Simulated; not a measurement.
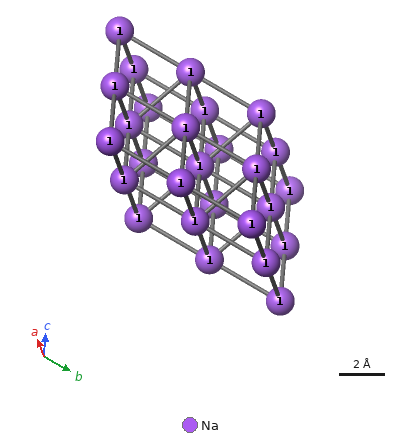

The structure as given in the input (ball-and-stick view of the cell of the calculation, repeated 2 × 2 × 2, seen at an oblique angle; atoms are numbered from 1 in the order of the input).

**Single-point calculation of Na**

Na (Im-3m, 1 atom in the cell), computed with DFT r2SCAN, scalar-relativistic, plane waves, PAW, no spin polarisation.

The structure derives from an entry of the Crystallography Open Database. Figures and captions count atoms from 1; the log counts them from 0 in places.

Input
```yaml
crystal:
  lattice:
    - [-2.141, 2.141, 2.141]
    - [2.141, -2.141, 2.141]
    - [2.141, 2.141, -2.141]
  atoms:
    - { symbol: Na, position: [0.0, 0.0, 0.0] }
basis:
  ecutwfc: 500
kpoints:
  mp_grid: { grid: [6, 6, 6] }
hamiltonian:
  xc: r2scan
scf:
  occupations: { method: gaussian, width: 0.1 }
output:
  forces: true
  stress: true
  eigenvalues: true
```

Launch command:
```bash
dft run input.yaml --threads 2 --pin off --max-ram 5120MiB --backend cpu --events-out ev --progress --plain --runs-dir out
```

Log
```
Engine: dft, aarch64-unknown-linux-gnu
Pseudopotentials: kind: paw
Pseudopotential: Na, paw, valence charge 9, recommended cutoff 500 eV (meta_gga), Na.paw
Functional definition: r2SCAN
  parameter k0 = 0.174
  parameter k1 = 0.065
  parameter a1 = 4.9479
  exchange = r2scan_x(k0 = k0, k1 = k1, a1 = a1)
  correlation = r2scan_c
Crystal: 1 atoms, lattice volume = 39.256 Å³
Basis set: ecut = 500 eV, 959 PW (Γ), exchange–correlation on 120×120×120 points (64 copies of the dense FFT grid, shifted against one another)
Bands: 9, of which v1, the nominal top of the filled ones, is band 5 counted from 1 (4 counted from 0)
Symmetry: 48 space group operations
Space group: Im-3m (ITA 229), of the structure as read, at distance tolerance 3.4e-5 Å
k-points: 16 of 216
Non-local potential: Na, projectors of the file, l = 0: 3, l = 1: 2, l = 2: 1
PAW form: soft (Blöchl's): semilocal exchange-correlation on the pseudo side does not see the compensation charge
PAW frozen core: Na, regenerated for the run's functional (the file was generated under x = pbe(κ = 0.804, μ = 0.2195149727645171), c = pbe(β = 0.06672455060314922))
PAW one-centre angular grid: Na, 302 points (default); XC on 339 of its mesh's 2595 points in the sphere
Initial density: superposition of atomic densities (neutral atoms: chi_scale 0, normalization atom), corrected by the library's trained network
Initial wavefunctions: pseudopotential atomic-orbital guess
Functional: x = r2scan, c = r2scan; τ floored in thin density (d = 2e-4 eV/Å³)
SCF iter   1: F=—  HF=-1488.586661 eV  |F-HF|=—  |Δ(HF+E_count)|=         —  Δρ=7.09e-3  dr2=8.78e-3  dr2_τ=1.17e-4  ethr=1.77e-3  ⟨swp⟩=4.9  Hψ=926  notcnv=0
preconditioner: auto → none  [insulator: Δε(μ)=0.474 eV  Ē_g=8.420 eV  σ=0.100 eV  W_gap=0.56  n_scr=12 (ndim 8)  ℏωp=5.9 eV  f_vac=0.000  D(μ)=2.48/eV (n_scr^D=18)  ε∞_Penn≈1.5]
SCF iter   2: F=—  HF=-1488.581162 eV  |F-HF|=—  |Δ(HF+E_count)|=   5.50e-3  Δρ=1.44e-3  dr2=4.14e-4  dr2_τ=2.27e-4  ethr=9.75e-5  ⟨swp⟩=2.0  Hψ=409  notcnv=0  defer=7
SCF iter   3: F=—  HF=-1488.581499 eV  |F-HF|=—  |Δ(HF+E_count)|=   3.37e-4  Δρ=4.17e-4  dr2=3.29e-5  dr2_τ=8.24e-6  ethr=4.60e-6  ⟨swp⟩=2.0  Hψ=209  notcnv=0  defer=7
SCF iter   4: F=—  HF=-1488.581562 eV  |F-HF|=—  |Δ(HF+E_count)|=   6.28e-5  Δρ=1.51e-5  dr2=6.71e-8  dr2_τ=5.37e-9  ethr=3.66e-7  ⟨swp⟩=2.5  Hψ=209  notcnv=0  defer=7
iter 5 did not close the SCF: its close was put off for the readings that it lacked (scf_convergence_deferred on its scf_iter line)
SCF iter   5: F=-1488.581562 eV  HF=-1488.581562 eV  |F-HF|=1.38e-9  |Δ(HF+E_count)|=   1.12e-8  Δρ=1.97e-6  dr2=4.13e-10  dr2_τ=2.40e-10  ethr=7.46e-10  ⟨swp⟩=2.0  Hψ=209  notcnv=0  defer=7
SCF iter   6: F=-1488.581562 eV  HF=-1488.581562 eV  |F-HF|=1.14e-11  |Δ(HF+E_count)|=  8.63e-10  Δρ=1.38e-7  dr2=4.45e-12  dr2_τ=7.06e-14  ethr=4.59e-12  ⟨swp⟩=2.6  Hψ=510  notcnv=0
SCF 1 converged in 6 iterations: F = -1488.581562 eV  dr2 = 4.45e-12
  greatest PAW one-centre occupation: 1.000 electrons in one spin orbital (limit 2), on the Na atom at site 0 (counted from 0), in its partial waves of l = 0
SCF converged after 6 iterations
Free energy (F): -1488.581562 eV
Harris-Foulkes:  -1488.581562 eV  (|F-HF|=1.14e-11)
Internal energy: -1488.569179 eV  (E = F + TS)
E sigma→0 (E₀):  -1488.575370 eV
Entropy (-TS):   -0.012383 eV (-12.383 meV/atom)
Fermi energy:    1.551802 eV
--- Per-component energies (eV) ---
  E_band       = -254.538215
  E_kinetic    = 120.055932
  E_local      = -1462.145676  (includes V_loc(G=0)·N_el)
  E_nonlocal   = 115.869481
  E_hartree    = 536.736027
  E_xc         = -35.659051
  E_vxc        = -53.693418  (∫ρ·V_xc dr)
  E_paw        = -267.755369  (= ΣΔE_a)
  E_vpaw       = -52.956578  (= ΣTr[D̂ρ^β])
  E_aug_tail   = -0.000001  (compensation charges beyond the density's cutoff)
  E_vtau       = 4.859932  (kinetic-family band-sum trace: ∫τ·v_τ [+ j·A + Jᵃ·Aᵃ] dr)
  E_ewald      = -495.644254
  E_core_change = -0.026267  (= ΣΔE_core)
  E_smearing   = -0.012383  (= −TS)
  E_closure    = -0.000000  (closes the sum)
  Σ components = -1488.581562   (vs F -1488.581562, Δ=0.00e0)
--- Forces (eV/Å), atoms counted from 1 ---
  atom   1  Na     0.00000000     0.00000000     0.00000000
  max |Σ_I F_I| component: 1.54e-32 eV/Å
--- Stress (GPa, compression-positive) ---
       -0.200167      -0.000000      -0.000000
       -0.000000      -0.200167       0.000000
        0.000000       0.000000      -0.200167
  P = ⅓ Tr σ = -0.2002 GPa (-2.002 kbar)
--- Band table (eV; the first three rows and the last of 16) ---
  k-point 0: bands = ["-54.0419", "-24.4369", "-24.4369", "-24.4369", "-1.8549", "13.7687", "13.7687", "13.7687", "14.8830"]
  k-point 1: bands = ["-54.0416", "-24.4444", "-24.4394", "-24.4369", "-1.3527", "9.9509", "11.9889", "12.6228", "12.9811"]
  k-point 2: bands = ["-54.0408", "-24.4594", "-24.4445", "-24.4369", "0.1280", "5.8762", "10.5528", "11.5387", "11.6690"]
  k-point 15: bands = ["-54.0392", "-24.4585", "-24.4585", "-24.4585", "6.1937", "6.1937", "6.6310", "6.6310", "6.6310"]
```

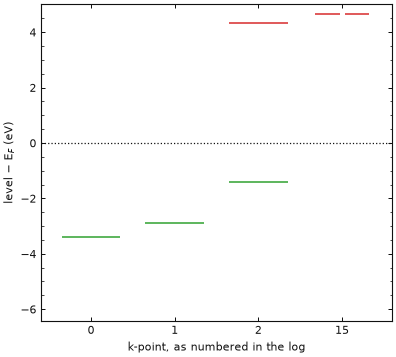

Kohn–Sham levels near the Fermi level (dotted) at the few k-points that the log prints; levels within 0.02 eV of each other stand side by side. The system is metallic on the full mesh.

Key numbers

| quantity | value |
| --- | --- |
| outcome | converged |
| space group (tolerance 0.01 Å) | Im-3m (229) |
| electrons treated | 9 |
| free energy | −1488.5816 eV |
| Fermi energy | 1.552 eV |
| gap on the k-point mesh | none (metallic) |
| pressure | −0.20 GPa |
| largest force (length of the vector) | under 0.001 eV/Å |
| hardware | 2 threads of Arm Neoverse V2, 112 GiB of memory available, shared host |
| wall time | 0.78 s (CPU time 1.4 s) |
| peak memory | 0.36 GiB |
